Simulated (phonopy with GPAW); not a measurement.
# Vibrational modes of CuI

CuI, orthorhombic, space group Cmcm (No. 63), with a = 7.466 Å, b = 7.422 Å and c = 4.307 Å. Drawn is one of the zone-centre modes. The arrows give direction and relative size of each atom's displacement. Modes computed with LDA in GPAW and phonopy from the forces in 1 × 1 × 1 supercells with displaced atoms (4 × 4 × 6 k-points for the unit cell).

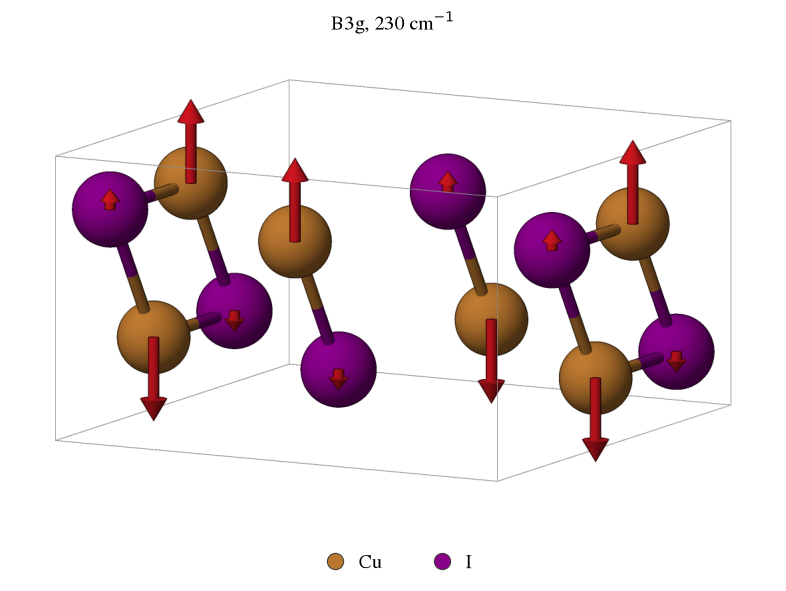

The B3g mode at 230 cm⁻¹: Cu has 89 % of the kinetic energy.

This is not the usual form of CuI, which has the space group F4̄3m.

Run time: 3.4 min on 2 MPI ranks of Intel Xeon Platinum 8375C at 2.90GHz (Ice Lake), shared host (GPAW, forces on displaced supercells, LDA, CuI, 4 atoms, k-mesh 4×4×6, supercell 1×1×1).
